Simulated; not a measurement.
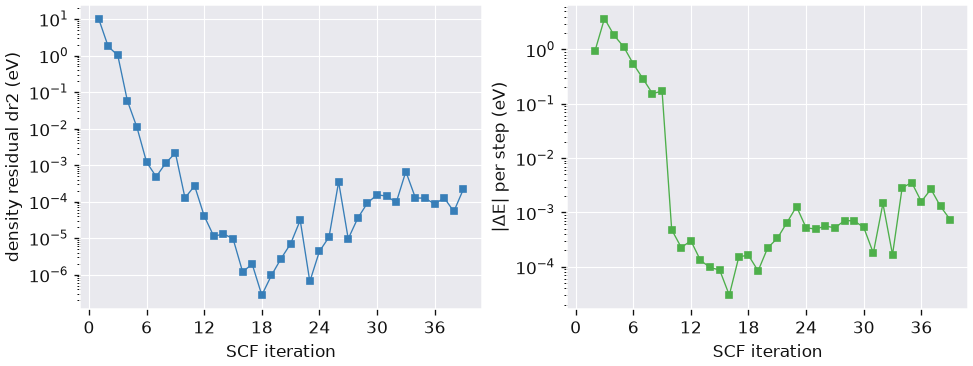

The plot shows the SCF iterations of a calculation: density residual dr2, step-to-step change of the Harris–Foulkes energy.

Program: an electronic-structure code.

```
crystal:
  lattice:
    - [7.973, 0.0, 0.0]
    - [0.0, 3.858, 0.0]
    - [0.0, 0.0, 5.753]
  atoms:
    - { symbol: Gd, position: [0.1791, 0.25, 0.3857], spin: 7.001, spin_axis: [-4.045, -4.747, -3.18] }
    - { symbol: Gd, position: [0.3209, 0.75, 0.8857], spin: 7.0, spin_axis: [3.232, -1.273, 6.077] }
    - { symbol: Gd, position: [0.6791, 0.25, 0.1143], spin: 7.0, spin_axis: [-6.672, -1.759, -1.181] }
    - { symbol: Gd, position: [0.8209, 0.75, 0.6143], spin: 7.0, spin_axis: [3.396, 5.454, 2.778] }
    - { symbol: Si, position: [0.5371, 0.25, 0.6269] }
    - { symbol: Si, position: [0.9629, 0.75, 0.1269] }
    - { symbol: Si, position: [0.0371, 0.25, 0.8731] }
    - { symbol: Si, position: [0.4629, 0.75, 0.3731] }
hamiltonian:
  xc: pbe
  pseudopotentials: { kind: paw }
  noncollinear_xc: locally_collinear
basis:
  ecutwfc: 420
kpoints:
  mp_grid: { grid: [2, 5, 3] }
scf:
  occupations: { method: gaussian, width: 0.05 }
  lower_state_search: "off"
  max_iter: 150
output:
  forces: true
  stress: true
  write_density: true
  write_potential: true
  elf: true
  volumetric_format: npy
magnetization:
  noncollinear: true
```

Command:
```bash
dft run input.yaml --threads 4 --pin off --max-ram 9216MiB --backend cpu --events-out ev --progress --plain --runs-dir out
```

Question: How did this run end?

Answer: It was still iterating, at step 39, when the time limit ended it. The residual wanders between about 10⁻⁵ and 7 × 10⁻⁴ over the last 14 steps, with no lasting fall. After iteration 38 the program gave up density mixing and went on by direct minimisation of the free energy. The program keeps the magnetisation out of the quasi-Newton mixer until iteration 7 and then restarts the mixer with it.

Timing: the run behind this (8 atoms in its input) was stopped at its time limit after 3.7 min of wall time on 4 threads of Intel Xeon Platinum 8375C (Ice Lake), with a peak memory of 2.4 GiB. The host was shared, so the time is rough. The program was a development build.
